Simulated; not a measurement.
# C₆H₆F₁₀GeO₃: a spread of methods and bases

Aim: run C₆H₆F₁₀GeO₃ under a spread of inputs, and see what each costs and gives.

Computed with an electronic-structure code, Gaussian basis. Level: the settings change from run to run.

**1. The relaxed structure**

An earlier PBE0-D4 in a triple-zeta def2 set relaxation fixed the geometry.

SMILES `FC(F)(F)C[O][Ge]([F])([O]CC(F)(F)F)[O]CC(F)(F)F`, 26 atoms, charge 0, spin multiplicity 1.

Atoms are counted from 1 here; the program's logs count them from 0.

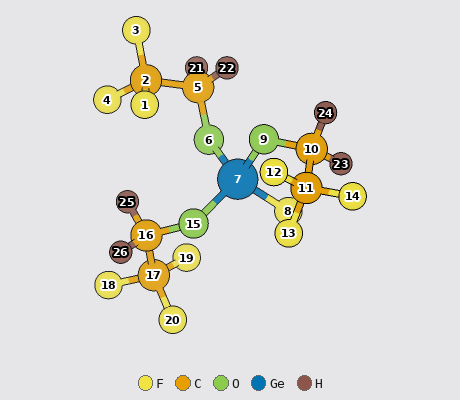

The geometry (fluorine yellow, carbon amber, oxygen green, germanium blue, hydrogen brown); atoms are numbered from 1 in the order of the file.

Geometry (Å):

```
atom     x (Å)     y (Å)     z (Å)
  F1  -1.96392   1.41646   0.77870
  C2  -2.89538   0.88601  -0.02902
  F3  -3.75426   1.85149  -0.35841
  F4  -3.55528  -0.03075   0.68348
  C5  -2.26220   0.29473  -1.27136
  O6  -1.34648  -0.70867  -0.93290
 Ge7   0.32710  -0.37565  -0.53631
  F8   1.31142  -1.42318  -1.46659
  O9   0.69857   1.25908  -1.04208
 C10   1.91472   1.62289  -1.63661
 C11   2.98712   1.86359  -0.59383
 F12   2.65647   2.83570   0.25466
 F13   3.21096   0.75734   0.12634
 F14   4.13228   2.20647  -1.19154
 O15   0.63772  -0.61505   1.16219
 C16  -0.22447  -1.33108   2.00415
 C17   0.01101  -2.82285   1.88952
 F18  -0.84238  -3.48181   2.67898
 F19  -0.18428  -3.24148   0.63051
 F20   1.24843  -3.16954   2.23836
 H21  -3.05720  -0.15273  -1.87203
 H22  -1.81051   1.11811  -1.83268
 H23   2.29371   0.86522  -2.32908
 H24   1.76180   2.55748  -2.18042
 H25  -1.28184  -1.14802   1.79280
 H26  -0.01314  -1.03379   3.03318
```

**2. MP2/pcseg-2**

Options: unrestricted orbitals, a point charge of 0.50 e beside it.

in.yaml reads:

```yaml
crystal:
  periodic: [false, false, false]
  atoms:
    - {symbol: F, position_ang: [-1.963915, 1.416463, 0.778704]}
    - {symbol: C, position_ang: [-2.895383, 0.886015, -0.029025]}
    - {symbol: F, position_ang: [-3.754264, 1.851495, -0.358408]}
    - {symbol: F, position_ang: [-3.555278, -0.030746, 0.683481]}
    - {symbol: C, position_ang: [-2.262195, 0.294732, -1.271357]}
    - {symbol: O, position_ang: [-1.346480, -0.708666, -0.932901]}
    - {symbol: Ge, position_ang: [0.327099, -0.375645, -0.536305]}
    - {symbol: F, position_ang: [1.311422, -1.423181, -1.466587]}
    - {symbol: O, position_ang: [0.698567, 1.259084, -1.042085]}
    - {symbol: C, position_ang: [1.914724, 1.622887, -1.636610]}
    - {symbol: C, position_ang: [2.987123, 1.863593, -0.593831]}
    - {symbol: F, position_ang: [2.656473, 2.835703, 0.254659]}
    - {symbol: F, position_ang: [3.210958, 0.757337, 0.126343]}
    - {symbol: F, position_ang: [4.132279, 2.206470, -1.191536]}
    - {symbol: O, position_ang: [0.637718, -0.615049, 1.162187]}
    - {symbol: C, position_ang: [-0.224474, -1.331076, 2.004151]}
    - {symbol: C, position_ang: [0.011007, -2.822853, 1.889520]}
    - {symbol: F, position_ang: [-0.842376, -3.481812, 2.678978]}
    - {symbol: F, position_ang: [-0.184280, -3.241483, 0.630506]}
    - {symbol: F, position_ang: [1.248427, -3.169544, 2.238360]}
    - {symbol: H, position_ang: [-3.057197, -0.152732, -1.872028]}
    - {symbol: H, position_ang: [-1.810510, 1.118114, -1.832680]}
    - {symbol: H, position_ang: [2.293711, 0.865222, -2.329084]}
    - {symbol: H, position_ang: [1.761799, 2.557479, -2.180419]}
    - {symbol: H, position_ang: [-1.281836, -1.148018, 1.792800]}
    - {symbol: H, position_ang: [-0.013136, -1.033788, 3.033176]}
basis:
  gaussian: {orbitals: pcseg-2, point_charges: [{charge: 0.50, position_ang: [7.596, -0.275, -0.839]}]}
magnetization: {spin_polarized: true, initial_magnetization: 0}
hamiltonian: {xc: {name: HF}}
correlation: {method: mp2}
output: {forces: true}
```

The run is started by

```bash
> dft run in.yaml --threads 11 --pin off --events-out ev --progress --plain --max-ram 174080MiB --backend cuda --devices 0, --max-vram 75GiB
```

What it wrote, cut to the lines that bear on the results:

```text
Functional definition: HF
  name "HF"
  cite "Fock, Z. Phys. 61, 126 (1930) doi:10.1007/BF01340294"
  parent pbe
[...]
4290 factors; integrals over basis functions are off by at most 8.8e-4 eV
[...]
mean field -95941.18256544 eV, -3525.7734280108 hartree, gradient 2.2e-6 eV, S^2 0.000000; 0 other end points of the search recorded, 0 dependent functions left out
28 core orbitals not correlated: weight in the atoms' cores, before any rotation towards them, 1.000 or more for the frozen orbitals, at most 0.000 for the correlated occupied ones
reference -95941.18256544 eV, -3525.7734280108 hartree; 66, 66 occupied and 603, 603 virtual orbitals, 4290 factors
second order -115.26397271 eV of doubles, -0.00000000 eV of singles
[...]
Total energy: -96056.44653815 eV, -3530.0093008791 hartree
Atom 0 at    -1.963915     1.416463     0.778704 Å, force     0.180090     0.029446     0.060951 eV/Å
Atom 1 at    -2.895383     0.886015    -0.029025 Å, force    -0.063634    -0.039646    -0.073001 eV/Å
Atom 2 at    -3.754264     1.851495    -0.358408 Å, force    -0.041685     0.067376    -0.063862 eV/Å
Atom 3 at    -3.555278    -0.030746     0.683481 Å, force    -0.021299    -0.105205     0.026199 eV/Å
Atom 4 at    -2.262195     0.294732    -1.271357 Å, force    -0.298955     0.314919    -0.300472 eV/Å
Atom 5 at    -1.346480    -0.708666    -0.932901 Å, force     0.426811    -0.204199     0.166928 eV/Å
[...]
Atom 10 at     2.987123     1.863593    -0.593831 Å, force    -0.506896     0.146539     0.016068 eV/Å
Atom 11 at     2.656473     2.835703     0.254659 Å, force     0.027205     0.006728    -0.000919 eV/Å
Atom 12 at     3.210958     0.757337     0.126343 Å, force     0.095825    -0.207217     0.084734 eV/Å
Atom 13 at     4.132279     2.206470    -1.191536 Å, force     0.339053     0.028520    -0.132002 eV/Å
Atom 14 at     0.637718    -0.615049     1.162187 Å, force     0.267542     0.172560    -0.363124 eV/Å
Atom 15 at    -0.224474    -1.331076     2.004151 Å, force    -0.367846    -0.075510     0.354398 eV/Å
Atom 16 at     0.011007    -2.822853     1.889520 Å, force    -0.136876     0.071723     0.034605 eV/Å
Atom 17 at    -0.842376    -3.481812     2.678978 Å, force    -0.047823    -0.005451     0.055040 eV/Å
Atom 18 at    -0.184280    -3.241483     0.630506 Å, force    -0.001712     0.020922    -0.150034 eV/Å
Atom 19 at     1.248427    -3.169544     2.238360 Å, force     0.191628    -0.006171     0.043956 eV/Å
Atom 20 at    -3.057197    -0.152732    -1.872028 Å, force     0.145959     0.079856     0.120441 eV/Å
Atom 21 at    -1.810510     1.118114    -1.832680 Å, force    -0.072737    -0.132642     0.111473 eV/Å
Atom 22 at     2.293711     0.865222    -2.329084 Å, force    -0.059999     0.112888     0.116361 eV/Å
Atom 23 at     1.761799     2.557479    -2.180419 Å, force     0.045143    -0.160446     0.105418 eV/Å
Atom 24 at    -1.281836    -1.148018     1.792800 Å, force     0.185179    -0.043917     0.014459 eV/Å
Atom 25 at    -0.013136    -1.033788     3.033176 Å, force    -0.038006    -0.063802    -0.187081 eV/Å
Dipole moment:    -0.510089     0.408715    -0.452019 e Å
```

Wall time 38 s (1 × H100 with 11 threads of AMD EPYC 7R13, shared host); peak host memory 8.5 GiB.

Largest force 0.528 eV/Å, dipole 3.82 D, ⟨S²⟩ 0.000.

**3. B3LYP/cc-pVTZ-DK**

This run has charge +1, multiplicity 2, D4 dispersion.

in.yaml: that of step 2 with these lines changed.

```diff
@@ -30,6 +30,5 @@
 basis:
-  gaussian: {orbitals: pcseg-2, point_charges: [{charge: 0.50, position_ang: [7.596, -0.275, -0.839]}]}
-magnetization: {spin_polarized: true, initial_magnetization: 0}
-hamiltonian: {xc: {name: HF}}
-correlation: {method: mp2}
-output: {forces: true}
+  gaussian: {orbitals: cc-pVTZ-DK}
+total_charge: 1
+magnetization: {spin_polarized: true, initial_magnetization: 1}
+hamiltonian: {xc: {name: B3LYP}, dispersion: d4}
```

Same command.

What it wrote, cut to the lines that bear on the results:

```text
Functional definition: B3LYP
  name "B3LYP"
  cite "Stephens, Devlin, Chabalowski & Frisch, J. Phys. Chem. 98, 11623 (1994) doi:10.1021/j100096a001"
  cite "Becke, Phys. Rev. A 38, 3098 (1988) doi:10.1103/PhysRevA.38.3098"
  cite "Lee, Yang & Parr, Phys. Rev. B 37, 785 (1988) doi:10.1103/PhysRevB.37.785"
  cite "Vosko, Wilk & Nusair, Can. J. Phys. 58, 1200 (1980) doi:10.1139/p80-159"
[...]
3729 factors; their error is unknown
[...]
mean field -96780.65222838 eV, -3556.6233691108 hartree, gradient 1.7e-5 eV, S^2 0.755373; 9 other end points of the search recorded, 0 dependent functions left out
reference -96780.65257420 eV, -3556.6233818196 hartree; 94, 93 occupied and 603, 604 virtual orbitals, 3729 factors
Total energy: -96781.88574888 eV, -3556.6687001531 hartree
Relativity: scalar
```

Wall time 42 s (1 × H100 with 11 threads of AMD EPYC 7R13, shared host).

⟨S²⟩ 0.755.

**4. B97/cc-pVTZ-DK**

Options: charge -1, multiplicity 2, density fitting with def2-universal-jkfit, a grid of angular degree 23, relativity set to none.

in.yaml: that of step 3 with these lines changed.

```diff
@@ -30,5 +30,5 @@
 basis:
-  gaussian: {orbitals: cc-pVTZ-DK}
-total_charge: 1
+  gaussian: {orbitals: cc-pVTZ-DK, fitting: {mean_field: def2-universal-jkfit}, final_grid: {core_spheres: 8, valence_spheres: 7, degree: 23}}
+total_charge: -1
 magnetization: {spin_polarized: true, initial_magnetization: 1}
-hamiltonian: {xc: {name: B3LYP}, dispersion: d4}
+hamiltonian: {xc: {name: B97}, pseudopotentials: {relativity: none}}
```

Launched as before.

What it wrote, cut to the lines that bear on the results:

```text
Functional definition: B97
  name "B97"
  cite "Becke, J. Chem. Phys. 107, 8554 (1997) doi:10.1063/1.475007"
[...]
      + integral(e_c_pw_opposite_spin*poly(b97_u_opposite, cos0, cos1, cos2))
1825 factors; integrals over basis functions are off by at most 8.9e-1 eV
[...]
mean field -95795.78710921 eV, -3520.4302435467 hartree, gradient 8.3e-5 eV, S^2 0.751179; 1 other end points of the search recorded, 0 dependent functions left out
reference -95795.78714628 eV, -3520.4302449093 hartree; 95, 94 occupied and 602, 603 virtual orbitals, 1825 factors
WARN: the results are in doubt because the basis set is contracted for relativity, which is off
Total energy: -95795.78714628 eV, -3520.4302449093 hartree
In doubt: the basis set is contracted for relativity, which is off
```

Run time: 25 s. Hardware: 1 × H100 with 11 threads of AMD EPYC 7R13, shared host.

⟨S²⟩ 0.751. The log holds a warning on this run.

**5. revPBE0/def2-SVPD**

Options: atoms shaken by 0.15 Å, D3(BJ) dispersion.

in.yaml reads:

```yaml
crystal:
  periodic: [false, false, false]
  atoms:
    - {symbol: F, position_ang: [-1.656371, 1.517214, 0.764241]}
    - {symbol: C, position_ang: [-2.824374, 0.818417, 0.092662]}
    - {symbol: F, position_ang: [-3.535085, 1.806275, -0.371943]}
    - {symbol: F, position_ang: [-3.799194, 0.005562, 0.754853]}
    - {symbol: C, position_ang: [-2.258516, 0.314036, -1.070812]}
    - {symbol: O, position_ang: [-1.354738, -0.754744, -0.799559]}
    - {symbol: Ge, position_ang: [0.181838, -0.342261, -0.484312]}
    - {symbol: F, position_ang: [1.208239, -1.355649, -1.646745]}
    - {symbol: O, position_ang: [0.774661, 1.468766, -1.019315]}
    - {symbol: C, position_ang: [1.748523, 1.425295, -1.342994]}
    - {symbol: C, position_ang: [3.192803, 1.708617, -0.558427]}
    - {symbol: F, position_ang: [2.530625, 2.933971, 0.200675]}
    - {symbol: F, position_ang: [3.291320, 0.779235, 0.187610]}
    - {symbol: F, position_ang: [4.140538, 2.374525, -1.114029]}
    - {symbol: O, position_ang: [0.436153, -0.592745, 1.053563]}
    - {symbol: C, position_ang: [-0.582492, -1.452522, 1.901173]}
    - {symbol: C, position_ang: [0.018244, -3.039664, 1.966770]}
    - {symbol: F, position_ang: [-0.999586, -3.388962, 2.777232]}
    - {symbol: F, position_ang: [-0.142905, -3.088857, 0.556404]}
    - {symbol: F, position_ang: [1.250716, -3.384119, 2.281722]}
    - {symbol: H, position_ang: [-3.165108, -0.125788, -1.629169]}
    - {symbol: H, position_ang: [-1.888272, 0.824112, -1.657288]}
    - {symbol: H, position_ang: [2.313520, 0.718967, -2.351620]}
    - {symbol: H, position_ang: [1.985378, 2.685796, -2.029804]}
    - {symbol: H, position_ang: [-1.460079, -1.175619, 1.723241]}
    - {symbol: H, position_ang: [0.047111, -1.093154, 3.226281]}
basis:
  gaussian: {orbitals: def2-SVPD}
hamiltonian: {xc: {name: revPBE0}, dispersion: d3bj}
output: {forces: true}
```

Launched as before.

What it wrote, cut to the lines that bear on the results:

```text
Functional definition: revPBE0
  name "revPBE0"
  cite "Zhang & Yang, Phys. Rev. Lett. 80, 890 (1998) doi:10.1103/PhysRevLett.80.890"
  cite "Adamo & Barone, J. Chem. Phys. 110, 6158 (1999) doi:10.1063/1.478522"
  cite "Perdew, Burke & Ernzerhof, Phys. Rev. Lett. 77, 3865 (1996) doi:10.1103/PhysRevLett.77.3865"
[...]
4247 factors; their error is unknown
[...]
mean field -96073.50566841 eV, -3530.6362123529 hartree, gradient 3.4e-5 eV, S^2 0.000000; 0 other end points of the search recorded, 0 dependent functions left out
[...]
reference -96073.50574930 eV, -3530.6362153257 hartree; 94, 94 occupied and 411, 411 virtual orbitals, 4247 factors
Total energy: -96075.03570512 eV, -3530.6924401651 hartree
Atom 0 at    -1.656371     1.517214     0.764241 Å, force    -3.097093    -2.313091     0.229983 eV/Å
[...]
Atom 16 at     0.018244    -3.039664     1.966770 Å, force    -3.189670     7.344842    -2.983275 eV/Å
Atom 17 at    -0.999586    -3.388962     2.777232 Å, force     1.149598    -3.270722    -0.436997 eV/Å
Atom 18 at    -0.142905    -3.088857     0.556404 Å, force     0.315195    -3.597559     1.059504 eV/Å
Atom 19 at     1.250716    -3.384119     2.281722 Å, force    -1.986203     0.071224     0.151404 eV/Å
Atom 20 at    -3.165108    -0.125788    -1.629169 Å, force     1.152321     0.230473     0.585108 eV/Å
Atom 21 at    -1.888272     0.824112    -1.657288 Å, force     6.784393    10.975460   -10.244830 eV/Å
Atom 22 at     2.313520     0.718967    -2.351620 Å, force    -2.125060     0.766018     2.035343 eV/Å
Atom 23 at     1.985378     2.685796    -2.029804 Å, force    -0.384482    -2.216347     0.547645 eV/Å
Atom 24 at    -1.460079    -1.175619     1.723241 Å, force    -8.343018     1.678974    -1.503334 eV/Å
Atom 25 at     0.047111    -1.093154     3.226281 Å, force    -2.713302    -0.437453    -3.614592 eV/Å
Dipole moment:    -0.973712    -0.851751     0.285548 e Å
```

It took 22 s on 1 × H100 with 11 threads of AMD EPYC 7R13, shared host.

Largest force 45.424 eV/Å, dipole 6.36 D.

(Part 1 of 2 ends here.)
